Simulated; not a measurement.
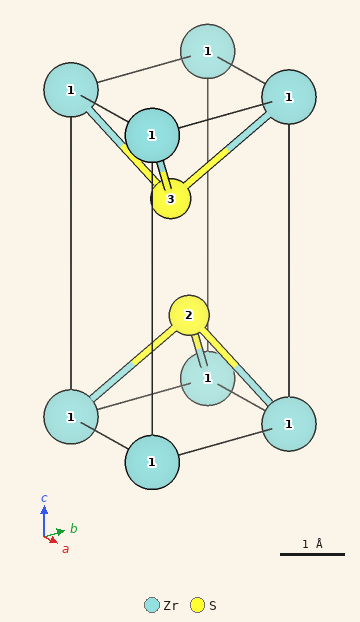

**Figure 1.** The input geometry (ball-and-stick view of the cell of the calculation, seen slightly off an axis; atoms are numbered from 1 in the order of the input). Near neighbours in the crystal (not all of them lie inside the picture): Zr has 6 S at 2.50 Å; S has 3 Zr at 2.50 Å.

# Geometry relaxation of ZrS2 (part 1 of 2)

System: ZrS2 (3 atoms in the cell).
Method: DFT LDA, scalar-relativistic, plane waves, PAW, no spin polarisation.

The structure derives from an entry of the Crystallography Open Database. It belongs to a series of runs on one base structure; here: relaxed at 18 GPa. Figures and captions count atoms from 1; the log counts them from 0 in places.

### Input file
```yaml
crystal:
  lattice:
    - [3.4892375343, 0.0, 0.0]
    - [-1.7446187671, 3.0217683445, 0.0]
    - [0.0, 0.0, 5.3123280026]
  atoms:
    - { symbol: Zr, position: [0.0, 0.0, 0.0] }
    - { symbol: S, position: [0.3333333333, 0.6666666667, 0.278780683] }
    - { symbol: S, position: [0.6666666667, 0.3333333333, 0.721219317] }
basis:
  ecutwfc: 420
kpoints:
  mp_grid: { grid: [12, 12, 8] }
hamiltonian:
  xc: lda
scf:
  occupations: { method: fermi_dirac, width: 0.15 }
output:
  forces: true
  stress: true
  eigenvalues: true
  write_density: true
  write_potential: true
  elf: true
  volumetric_format: npy
relax:
  adjacent_minimum: "off"
  f_tol: 0.001
  max_steps: 60
  cell: { stress_tol: 0.02, p_target: 18.0 }
```

Launched with:
```bash
dft run input.yaml --threads 1 --pin off --max-ram 3072MiB --backend cpu --events-out ev --progress --plain --runs-dir out
```

### Log
```
Engine: dft, aarch64-unknown-linux-gnu
Pseudopotentials: kind: paw
Pseudopotential: Zr, paw, valence charge 12, recommended cutoff 420 eV (normal), Zr.paw
Pseudopotential: S, paw, valence charge 6, recommended cutoff 420 eV (normal), S.paw
Functional definition: SPW92
  exchange = slater_x
  correlation = pw_c
Crystal: 3 atoms, lattice volume = 56.011 Å³
Basis set: ecut = 420 eV, 1103 PW (Γ)
Bands: 16, of which v1, the nominal top of the filled ones, is band 12 counted from 1 (11 counted from 0)
Symmetry: 12 space group operations
Space group: P-3m1 (ITA 164), of the structure as read, at distance tolerance 3.8e-5 Å
k-points: 131 of 1152
Non-local potential: Zr, projectors of the file, l = 0: 3, l = 1: 2, l = 2: 2, l = 3: 2
Non-local potential: S, projectors of the file, l = 0: 2, l = 1: 2, l = 2: 2
PAW form: soft (Blöchl's): semilocal exchange-correlation on the pseudo side does not see the compensation charge
PAW frozen core: Zr, regenerated for the run's functional, and the local potential with it (the file was generated under x = pbe(κ = 0.804, μ = 0.2195149727645171), c = pbe(β = 0.06672455060314922))
PAW frozen core: S, regenerated for the run's functional, and the local potential with it (the file was generated under x = pbe(κ = 0.804, μ = 0.2195149727645171), c = pbe(β = 0.06672455060314922))
PAW one-centre angular grid: Zr, 590 points (default); XC on 64 Gauss nodes
PAW one-centre angular grid: S, 110 points (default); XC on 64 Gauss nodes
Initial density: superposition of atomic densities (neutral atoms: chi_scale 0, normalization atom), corrected by the library's trained network
Initial wavefunctions: pseudopotential atomic-orbital guess
Functional: x = slater, c = lda
SCF iter   1: F=—  HF=-5821.155264 eV  |F-HF|=—  |Δ(HF+E_count)|=         —  Δρ=6.63e-3  dr2=3.34e-2  ethr=1.77e-3  ⟨swp⟩=5.1  Hψ=11419  notcnv=0
preconditioner: auto → Kerker (q_TF=auto, 2.369 Å⁻¹)  [metal: Δε(μ)=0.149 eV  Ē_g=8.258 eV  σ=0.150 eV  W_gap=0.24  n_scr=10 (ndim 8)  ℏωp=19.8 eV  f_vac=0.000  D(μ)=0.30/eV (n_scr^D=0)]
SCF iter   2: F=—  HF=-5821.149706 eV  |F-HF|=—  |Δ(HF+E_count)|=   5.56e-3  Δρ=3.32e-3  dr2=5.37e-3  ethr=1.39e-4  ⟨swp⟩=1.0  Hψ=3144  notcnv=0
SCF iter   3: F=—  HF=-5821.148684 eV  |F-HF|=—  |Δ(HF+E_count)|=   1.02e-3  Δρ=8.26e-4  dr2=2.75e-4  ethr=2.24e-5  ⟨swp⟩=1.2  Hψ=2191  notcnv=0
SCF iter   4: F=—  HF=-5821.148643 eV  |F-HF|=—  |Δ(HF+E_count)|=   4.10e-5  Δρ=1.21e-4  dr2=8.75e-6  ethr=1.14e-6  ⟨swp⟩=1.9  Hψ=2633  notcnv=0
SCF iter   5: F=—  HF=-5821.148643 eV  |F-HF|=—  |Δ(HF+E_count)|=   2.97e-7  Δρ=2.74e-5  dr2=5.45e-7  ethr=3.64e-8  ⟨swp⟩=2.4  Hψ=3536  notcnv=0
SCF iter   6: F=-5821.148643 eV  HF=-5821.148643 eV  |F-HF|=4.73e-10  |Δ(HF+E_count)|=   7.73e-8  Δρ=4.64e-6  dr2=1.38e-8  ethr=4.17e-10  ⟨swp⟩=8.9  Hψ=13451  notcnv=0
SCF 1 converged in 6 iterations: F = -5821.148643 eV  dr2 = 1.38e-8
  greatest PAW one-centre occupation: 0.997 electrons in one spin orbital (limit 2), on the Zr atom at site 0 (counted from 0), in its partial waves of l = 0
relax step   1: F+E_penalty+E_count = -5821.14864346 eV  Δ(F+E_penalty+E_count) = +0.000e0 eV  max|allowed force component| = 8.448e-4 eV/Å  Δτ_max = 0.0000 Å  P = +7.003 GPa  Ω = 56.011 Å³  (6 SCF iters, dr2 threshold 1.00e-7 eV, accepted)
Crystal: 3 atoms, lattice volume = 48.587 Å³
Basis set: ecut = 420 eV, 953 PW (Γ)
Initial density: handed on by an earlier stage of this run
Initial wavefunctions: those handed on with the density
SCF iter   1: F=—  HF=-5820.684036 eV  |F-HF|=—  |Δ(HF+E_count)|=         —  Δρ=2.16e-2  dr2=9.46e-1  ethr=3.10e-3  ⟨swp⟩=6.1  Hψ=11178  notcnv=0
preconditioner: auto → none  [metal: Δε(μ)=0.130 eV  Ē_g=8.669 eV  σ=0.150 eV  W_gap=0.21  n_scr=8 (ndim 8)  ℏωp=21.3 eV  f_vac=0.000  D(μ)=0.61/eV (n_scr^D=2)]
SCF iter   2: F=—  HF=-5820.512197 eV  |F-HF|=—  |Δ(HF+E_count)|=   1.72e-1  Δρ=8.05e-3  dr2=4.69e-2  ethr=3.10e-3  ⟨swp⟩=2.4  Hψ=3990  notcnv=0
SCF iter   3: F=—  HF=-5820.496304 eV  |F-HF|=—  |Δ(HF+E_count)|=   1.59e-2  Δρ=3.15e-3  dr2=8.79e-3  ethr=1.96e-4  ⟨swp⟩=2.0  Hψ=2968  notcnv=0
SCF iter   4: F=—  HF=-5820.494555 eV  |F-HF|=—  |Δ(HF+E_count)|=   1.75e-3  Δρ=1.16e-3  dr2=1.08e-3  ethr=3.66e-5  ⟨swp⟩=1.6  Hψ=2310  notcnv=0
SCF iter   5: F=—  HF=-5820.494322 eV  |F-HF|=—  |Δ(HF+E_count)|=   2.33e-4  Δρ=1.91e-4  dr2=3.20e-5  ethr=4.50e-6  ⟨swp⟩=2.5  Hψ=3059  notcnv=0
SCF iter   6: F=—  HF=-5820.494316 eV  |F-HF|=—  |Δ(HF+E_count)|=   5.90e-6  Δρ=1.66e-5  dr2=1.04e-7  ethr=1.25e-9  ⟨swp⟩=8.7  Hψ=17851  notcnv=0
SCF iter   7: F=-5820.494316 eV  HF=-5820.494316 eV  |F-HF|=8.00e-11  |Δ(HF+E_count)|=   6.84e-9  Δρ=2.30e-6  dr2=9.20e-10  ethr=4.35e-10  ⟨swp⟩=6.0  Hψ=12944  notcnv=0
SCF 2 converged in 7 iterations: F = -5820.494316 eV  dr2 = 9.20e-10
relax step   2: F+E_penalty+E_count = -5820.49431641 eV  Δ(F+E_penalty+E_count) = +6.543e-1 eV  max|allowed force component| = 6.120e-2 eV/Å  Δτ_max = 0.1111 Å  P = +22.933 GPa  Ω = 48.587 Å³  energy of the carried Pulay correction = +1.147e-3 eV  (7 SCF iters, dr2 threshold 3.00e-7 eV, accepted)
Crystal: 3 atoms, lattice volume = 50.616 Å³
Basis set: ecut = 420 eV, 977 PW (Γ)
iter 1 solved again at ethr=3.36e-4 eV; its pass at ethr=3.10e-3 eV (dr2=8.06e-2 eV) is discarded
SCF iter   1: F=—  HF=-5820.765035 eV  |F-HF|=—  |Δ(HF+E_count)|=         —  Δρ=6.04e-3  dr2=7.94e-2  ethr=3.36e-4  ⟨swp⟩=1.0  Hψ=14426  notcnv=0
preconditioner: auto → none  [metal: Δε(μ)=0.075 eV  Ē_g=8.795 eV  σ=0.150 eV  W_gap=0.12  n_scr=8 (ndim 8)  ℏωp=20.9 eV  f_vac=0.000  D(μ)=0.44/eV (n_scr^D=2)]
SCF iter   2: F=—  HF=-5820.750238 eV  |F-HF|=—  |Δ(HF+E_count)|=   1.48e-2  Δρ=2.57e-3  dr2=6.29e-3  ethr=3.31e-4  ⟨swp⟩=2.0  Hψ=2891  notcnv=0
SCF iter   3: F=—  HF=-5820.748381 eV  |F-HF|=—  |Δ(HF+E_count)|=   1.86e-3  Δρ=9.14e-4  dr2=6.50e-4  ethr=2.62e-5  ⟨swp⟩=2.0  Hψ=2988  notcnv=0
SCF iter   4: F=—  HF=-5820.748237 eV  |F-HF|=—  |Δ(HF+E_count)|=   1.45e-4  Δρ=2.45e-4  dr2=2.53e-5  ethr=2.71e-6  ⟨swp⟩=2.7  Hψ=3118  notcnv=0
SCF iter   5: F=—  HF=-5820.748235 eV  |F-HF|=—  |Δ(HF+E_count)|=   1.53e-6  Δρ=2.43e-5  dr2=1.70e-7  ethr=1.06e-7  ⟨swp⟩=2.8  Hψ=3440  notcnv=0
SCF iter   6: F=-5820.748235 eV  HF=-5820.748235 eV  |F-HF|=1.40e-9  |Δ(HF+E_count)|=   1.81e-8  Δρ=2.67e-6  dr2=2.79e-9  ethr=7.08e-10  ⟨swp⟩=6.6  Hψ=13883  notcnv=0
SCF 3 converged in 6 iterations: F = -5820.748235 eV  dr2 = 2.79e-9
relax step   3: F+E_penalty+E_count = -5820.74823530 eV  Δ(F+E_penalty+E_count) = -2.539e-1 eV  max|allowed force component| = 8.126e-2 eV/Å  Δτ_max = 0.0372 Å  P = +17.540 GPa  Ω = 50.616 Å³  energy of the carried Pulay correction = +8.222e-4 eV  (6 SCF iters, dr2 threshold 3.00e-7 eV, accepted)
Crystal: 3 atoms, lattice volume = 50.558 Å³
iter 1 solved again at ethr=5.30e-6 eV; its pass at ethr=3.10e-3 eV (dr2=1.27e-3 eV) is discarded
SCF iter   1: F=—  HF=-5820.746326 eV  |F-HF|=—  |Δ(HF+E_count)|=         —  Δρ=1.31e-3  dr2=1.24e-3  ethr=5.30e-6  ⟨swp⟩=1.9  Hψ=15094  notcnv=0
preconditioner: auto → none  [metal: Δε(μ)=0.066 eV  Ē_g=8.733 eV  σ=0.150 eV  W_gap=0.11  n_scr=8 (ndim 8)  ℏωp=20.9 eV  f_vac=0.000  D(μ)=0.44/eV (n_scr^D=2)]
SCF iter   2: F=—  HF=-5820.746092 eV  |F-HF|=—  |Δ(HF+E_count)|=   2.34e-4  Δρ=4.80e-4  dr2=1.06e-4  ethr=5.18e-6  ⟨swp⟩=2.5  Hψ=3020  notcnv=0
SCF iter   3: F=—  HF=-5820.746075 eV  |F-HF|=—  |Δ(HF+E_count)|=   1.70e-5  Δρ=1.65e-4  dr2=2.70e-5  ethr=4.40e-7  ⟨swp⟩=2.0  Hψ=3008  notcnv=0
SCF iter   4: F=—  HF=-5820.746070 eV  |F-HF|=—  |Δ(HF+E_count)|=   4.61e-6  Δρ=4.83e-5  dr2=6.46e-7  ethr=1.13e-7  ⟨swp⟩=2.0  Hψ=2805  notcnv=0
iter 5 did not close the SCF: its close was put off for the readings that it lacked (scf_convergence_deferred on its scf_iter line)
SCF iter   5: F=-5820.746070 eV  HF=-5820.746070 eV  |F-HF|=5.02e-10  |Δ(HF+E_count)|=   2.06e-9  Δρ=6.48e-6  dr2=9.03e-9  ethr=2.69e-9  ⟨swp⟩=2.2  Hψ=3195  notcnv=0
SCF iter   6: F=-5820.746070 eV  HF=-5820.746070 eV  |F-HF|=2.73e-11  |Δ(HF+E_count)|=   1.07e-9  Δρ=8.67e-7  dr2=1.73e-10  ethr=3.76e-11  ⟨swp⟩=5.2  Hψ=12361  notcnv=0
SCF 4 converged in 6 iterations: F = -5820.746070 eV  dr2 = 1.73e-10
relax step   4: F+E_penalty+E_count = -5820.74607034 eV  Δ(F+E_penalty+E_count) = +2.165e-3 eV  max|allowed force component| = 5.135e-3 eV/Å  Δτ_max = 0.0057 Å  P = +17.617 GPa  Ω = 50.558 Å³  energy of the carried Pulay correction = +8.280e-4 eV  (6 SCF iters, dr2 threshold 3.00e-7 eV, accepted)
Crystal: 3 atoms, lattice volume = 50.368 Å³
iter 1 solved again at ethr=5.15e-6 eV; its pass at ethr=3.10e-3 eV (dr2=1.24e-3 eV) is discarded
SCF iter   1: F=—  HF=-5820.725373 eV  |F-HF|=—  |Δ(HF+E_count)|=         —  Δρ=7.66e-4  dr2=1.20e-3  ethr=5.15e-6  ⟨swp⟩=2.4  Hψ=13294  notcnv=0
preconditioner: auto → none  [metal: Δε(μ)=0.088 eV  Ē_g=8.732 eV  σ=0.150 eV  W_gap=0.14  n_scr=8 (ndim 8)  ℏωp=20.9 eV  f_vac=0.000  D(μ)=0.46/eV (n_scr^D=2)]
SCF iter   2: F=—  HF=-5820.725173 eV  |F-HF|=—  |Δ(HF+E_count)|=   2.01e-4  Δρ=2.95e-4  dr2=7.26e-5  ethr=5.02e-6  ⟨swp⟩=2.0  Hψ=2885  notcnv=0
SCF iter   3: F=—  HF=-5820.725150 eV  |F-HF|=—  |Δ(HF+E_count)|=   2.29e-5  Δρ=1.25e-4  dr2=1.47e-5  ethr=3.03e-7  ⟨swp⟩=2.0  Hψ=3047  notcnv=0
SCF iter   4: F=—  HF=-5820.725147 eV  |F-HF|=—  |Δ(HF+E_count)|=   2.59e-6  Δρ=4.43e-5  dr2=1.45e-6  ethr=6.11e-8  ⟨swp⟩=1.7  Hψ=2302  notcnv=0
iter 5 did not close the SCF: its close was put off for the readings that it lacked (scf_convergence_deferred on its scf_iter line)
SCF iter   5: F=-5820.725147 eV  HF=-5820.725147 eV  |F-HF|=3.66e-8  |Δ(HF+E_count)|=   2.86e-7  Δρ=7.06e-6  dr2=4.50e-8  ethr=6.03e-9  ⟨swp⟩=2.1  Hψ=2550  notcnv=0
SCF iter   6: F=-5820.725147 eV  HF=-5820.725147 eV  |F-HF|=2.36e-11  |Δ(HF+E_count)|=   5.97e-9  Δρ=6.81e-7  dr2=1.22e-10  ethr=1.88e-10  ⟨swp⟩=5.8  Hψ=12801  notcnv=0
SCF 5 converged in 6 iterations: F = -5820.725147 eV  dr2 = 1.22e-10
relax step   5: F+E_penalty+E_count = -5820.72514691 eV  Δ(F+E_penalty+E_count) = +2.092e-2 eV  max|allowed force component| = 9.360e-3 eV/Å  Δτ_max = 0.0025 Å  P = +18.054 GPa  Ω = 50.368 Å³  energy of the carried Pulay correction = +8.589e-4 eV  (6 SCF iters, dr2 threshold 3.00e-7 eV, accepted)
Crystal: 3 atoms, lattice volume = 50.372 Å³
iter 1 solved again at ethr=1.57e-9 eV; its pass at ethr=3.10e-3 eV (dr2=3.76e-7 eV) is discarded
SCF iter   1: F=—  HF=-5820.725553 eV  |F-HF|=—  |Δ(HF+E_count)|=         —  Δρ=3.00e-5  dr2=4.22e-7  ethr=1.57e-9  ⟨swp⟩=2.8  Hψ=13764  notcnv=0
preconditioner: auto → none  [metal: Δε(μ)=0.091 eV  Ē_g=8.739 eV  σ=0.150 eV  W_gap=0.15  n_scr=8 (ndim 8)  ℏωp=20.9 eV  f_vac=0.000  D(μ)=0.46/eV (n_scr^D=2)]
SCF iter   2: F=—  HF=-5820.725553 eV  |F-HF|=—  |Δ(HF+E_count)|=   1.27e-7  Δρ=1.26e-5  dr2=6.65e-8  ethr=1.57e-9  ⟨swp⟩=2.1  Hψ=3018  notcnv=0
iter 3 did not close the SCF: its close was put off for the readings that it lacked (scf_convergence_deferred on its scf_iter line)
SCF iter   3: F=-5820.725553 eV  HF=-5820.725553 eV  |F-HF|=1.05e-8  |Δ(HF+E_count)|=   1.23e-8  Δρ=3.75e-6  dr2=1.33e-8  ethr=2.77e-10  ⟨swp⟩=2.0  Hψ=2766  notcnv=0
iter 4 did not close the SCF: its close was put off for the readings that it lacked (scf_convergence_deferred on its scf_iter line)
SCF iter   4: F=-5820.725553 eV  HF=-5820.725553 eV  |F-HF|=1.29e-10  |Δ(HF+E_count)|=   3.06e-9  Δρ=1.22e-6  dr2=3.97e-10  ethr=5.53e-11  ⟨swp⟩=2.0  Hψ=2909  notcnv=0
iter 5 did not close the SCF: its close was put off for the readings that it lacked (scf_convergence_deferred on its scf_iter line)
SCF iter   5: F=-5820.725553 eV  HF=-5820.725553 eV  |F-HF|=2.73e-12  |Δ(HF+E_count)|=  5.37e-11  Δρ=1.64e-7  dr2=4.94e-12  ethr=1.65e-12  ⟨swp⟩=2.4  Hψ=3116  notcnv=0
SCF iter   6: F=-5820.725553 eV  HF=-5820.725553 eV  |F-HF|=9.09e-13  |Δ(HF+E_count)|=  1.82e-12  Δρ=2.28e-8  dr2=1.04e-13  ethr=1.00e-12  ⟨swp⟩=4.0  Hψ=8459  notcnv=0
SCF 6 converged in 6 iterations: F = -5820.725553 eV  dr2 = 1.04e-13
relax step   6: F+E_penalty+E_count = -5820.72555299 eV  Δ(F+E_penalty+E_count) = -4.061e-4 eV  max|allowed force component| = 3.450e-3 eV/Å  Δτ_max = 0.0007 Å  P = +17.982 GPa  Ω = 50.372 Å³  energy of the carried Pulay correction = +8.584e-4 eV  (6 SCF iters, accepted)
Crystal: 3 atoms, lattice volume = 50.371 Å³
iter 1 solved again at ethr=9.13e-11 eV; its pass at ethr=3.10e-3 eV (dr2=2.19e-8 eV) is discarded
SCF iter   1: F=—  HF=-5820.725495 eV  |F-HF|=—  |Δ(HF+E_count)|=         —  Δρ=7.45e-6  dr2=2.55e-8  ethr=9.13e-11  ⟨swp⟩=2.7  Hψ=13623  notcnv=0
preconditioner: auto → none  [metal: Δε(μ)=0.091 eV  Ē_g=8.740 eV  σ=0.150 eV  W_gap=0.15  n_scr=8 (ndim 8)  ℏωp=20.9 eV  f_vac=0.000  D(μ)=0.46/eV (n_scr^D=2)]
SCF iter   2: F=—  HF=-5820.725495 eV  |F-HF|=—  |Δ(HF+E_count)|=   7.92e-9  Δρ=3.14e-6  dr2=3.78e-9  ethr=9.13e-11  ⟨swp⟩=2.5  Hψ=3145  notcnv=0
iter 3 did not close the SCF: its close was put off for the readings that it lacked (scf_convergence_deferred on its scf_iter line)
SCF iter   3: F=-5820.725495 eV  HF=-5820.725495 eV  |F-HF|=3.86e-10  |Δ(HF+E_count)|=  8.99e-10  Δρ=7.29e-7  dr2=4.88e-10  ethr=1.58e-11  ⟨swp⟩=2.4  Hψ=2960  notcnv=0
iter 4 did not close the SCF: its close was put off for the readings that it lacked (scf_convergence_deferred on its scf_iter line)
SCF iter   4: F=-5820.725495 eV  HF=-5820.725495 eV  |F-HF|=1.64e-11  |Δ(HF+E_count)|=  1.03e-10  Δρ=2.50e-7  dr2=2.74e-11  ethr=2.03e-12  ⟨swp⟩=2.0  Hψ=2896  notcnv=0
iter 5 did not close the SCF: its close was put off for the readings that it lacked (scf_convergence_deferred on its scf_iter line)
SCF iter   5: F=-5820.725495 eV  HF=-5820.725495 eV  |F-HF|=0.00e0  |Δ(HF+E_count)|=  7.28e-12  Δρ=4.84e-8  dr2=4.95e-13  ethr=1.00e-12  ⟨swp⟩=1.0  Hψ=2096  notcnv=0
iter 6 did not close the SCF: its close was put off for the readings that it lacked (scf_convergence_deferred on its scf_iter line)
SCF iter   6: F=-5820.725495 eV  HF=-5820.725495 eV  |F-HF|=0.00e0  |Δ(HF+E_count)|=  1.82e-12  Δρ=8.24e-9  dr2=4.08e-14  ethr=1.00e-12  ⟨swp⟩=1.0  Hψ=2096  notcnv=0
SCF iter   7: F=-5820.725495 eV  HF=-5820.725495 eV  |F-HF|=9.09e-13  |Δ(HF+E_count)|=  1.82e-12  Δρ=1.74e-9  dr2=1.40e-15  ethr=1.00e-12  ⟨swp⟩=3.0  Hψ=7384  notcnv=0
SCF 7 converged in 7 iterations: F = -5820.725495 eV  dr2 = 1.40e-15
relax step   7: F+E_penalty+E_count = -5820.72549455 eV  Δ(F+E_penalty+E_count) = +5.843e-5 eV  max|allowed force component| = 8.628e-6 eV/Å  Δτ_max = 0.0002 Å  P = +18.000 GPa  Ω = 50.371 Å³  energy of the carried Pulay correction = +8.585e-4 eV  (7 SCF iters, accepted)
Initial wavefunctions: pseudopotential atomic-orbital guess (no wavefunctions were taken with the density)
iter 1 solved again at ethr=1.75e-7 eV; its pass at ethr=3.10e-3 eV (dr2=4.20e-5 eV) is discarded
SCF iter   1: F=—  HF=-5820.724821 eV  |F-HF|=—  |Δ(HF+E_count)|=         —  Δρ=8.03e-5  dr2=3.23e-7  ethr=1.75e-7  ⟨swp⟩=2.6  Hψ=16485  notcnv=0
SCF iter   2: F=—  HF=-5820.724821 eV  |F-HF|=—  |Δ(HF+E_count)|=   3.54e-7  Δρ=4.05e-5  dr2=8.20e-8  ethr=1.34e-9  ⟨swp⟩=2.2  Hψ=2914  notcnv=0
SCF iter   3: F=—  HF=-5820.724821 eV  |F-HF|=—  |Δ(HF+E_count)|=   1.33e-7  Δρ=2.59e-6  dr2=1.07e-8  ethr=3.42e-10  ⟨swp⟩=2.2  Hψ=2985  notcnv=0
SCF iter   4: F=—  HF=-5820.724821 eV  |F-HF|=—  |Δ(HF+E_count)|=   2.50e-9  Δρ=5.46e-7  dr2=9.54e-11  ethr=4.44e-11  ⟨swp⟩=2.0  Hψ=2884  notcnv=0
SCF iter   5: F=—  HF=-5820.724821 eV  |F-HF|=—  |Δ(HF+E_count)|=  3.82e-11  Δρ=2.45e-7  dr2=1.20e-11  ethr=1.00e-12  ⟨swp⟩=2.7  Hψ=3510  notcnv=0
SCF iter   6: F=-5820.724821 eV  HF=-5820.724821 eV  |F-HF|=9.09e-13  |Δ(HF+E_count)|=  9.09e-13  Δρ=3.12e-8  dr2=2.97e-13  ethr=1.00e-12  ⟨swp⟩=5.0  Hψ=8325  notcnv=0
SCF 8 converged in 6 iterations: F = -5820.724821 eV  dr2 = 2.97e-13
relax step   8: F+E_penalty+E_count = -5820.72482142 eV  Δ(F+E_penalty+E_count) = +6.731e-4 eV  max|allowed force component| = 3.082e-4 eV/Å  Δτ_max = 0.0000 Å  P = +17.994 GPa  Ω = 50.371 Å³  stress off target by 6.84e-3 GPa  SCF on the basis re-selected at this cell (its energy is not comparable with the rows above)  (6 SCF iters)
```

The LDA cell relaxation behind this (3 atoms in its input) took 53 s of wall time on one thread of Arm Neoverse V2, with a peak memory of 0.42 GiB. The host was shared with other jobs. The program was a development build.
